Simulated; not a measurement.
# SrMoO₃: electron bands

SrMoO₃ (space group Pm3̄m, No. 221), with a = 3.952 Å. These bands were taken from a PBEsol calculation by the program (a plane-wave cutoff of 420 eV and 8 × 8 × 8 k-points). Dots are the computed points. Zero is the Fermi level.

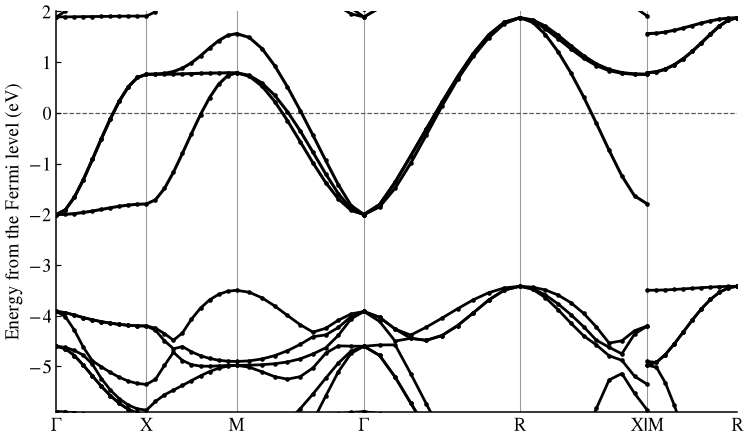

There is no gap: three bands pass through the Fermi level on the path. The lowest of them runs from −2.00 eV at Γ to 1.88 eV at R. Spin–orbit coupling isn't included.

Measured cost: 30 s on 4 threads of Intel Xeon at 2.70GHz, shared host (SCF, optical response and bands, PBEsol, SrMoO3, 5 atoms, k-mesh 8×8×8, cutoff 420 eV, dense mesh 10×10×10).
